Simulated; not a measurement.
# Electron–phonon coupling of Ti on finer and finer meshes

Ti (space group Fm3̄m, No. 225), with a = 4.056 Å. Computed with PBEsol. λ is the coupling constant of electrons and phonons, and the mesh of the coupling is the one on which the scattering of electrons was summed.

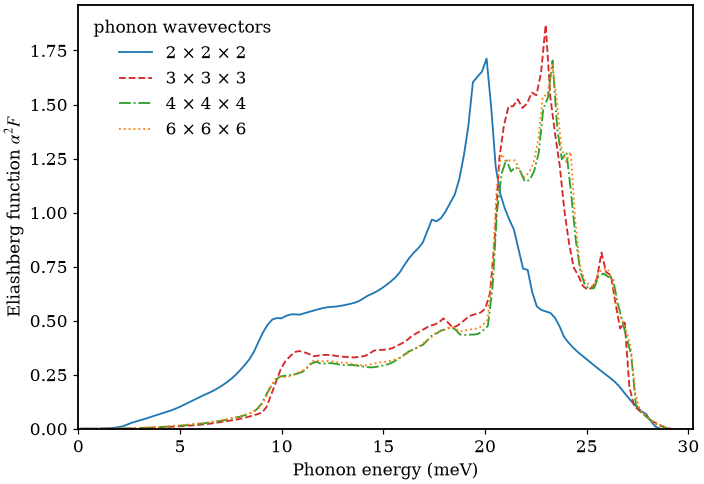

| phonon wavevectors | k-points | mesh of the coupling | λ | resistivity at 300 K (μΩ cm) |
| --- | --- | --- | --- | --- |
| 2 × 2 × 2 | 6 × 6 × 6 | 12 × 12 × 12 | 1.847 | 53.5 |
| 3 × 3 × 3 | 9 × 9 × 9 | 16 × 16 × 16 | 1.276 | 36.8 |
| 4 × 4 × 4 | 12 × 12 × 12 | 20 × 20 × 20 | 1.170 | 36.0 |
| 6 × 6 × 6 | 18 × 18 × 18 | 24 × 24 × 24 | 1.206 | 36.1 |

From the coarsest to the finest set of meshes λ goes from 1.847 to 1.206; the last step changes it by 3.1 %. The meshes of electrons and phonons grow together, so the change belongs to both. Halving the mesh of the coupling within the last run changes λ by 2 %, so it is settled no better than that. How far the last value still is from that of endlessly fine meshes can't be read off these runs.

Ti normally takes another structure (P6₃/mmc).

The underlying crystal structure is not the ambient form of Ti, or its cell was measured under non-ambient conditions.

Wall times of the underlying runs (DFPT phonons and electron-phonon coupling, PBEsol, Ti, 1 atom, cutoff 420 eV), all on 4 threads of Arm Neoverse V2, shared host:

| k-mesh | q-mesh | dense mesh | wall time |
| --- | --- | --- | --- |
| 6×6×6 | 2×2×2 | 12×12×12 | 12 s |
| 9×9×9 | 3×3×3 | 16×16×16 | 31 s |
| 12×12×12 | 4×4×4 | 20×20×20 | 95 s |
| 18×18×18 | 6×6×6 | 24×24×24 | 9.6 min |
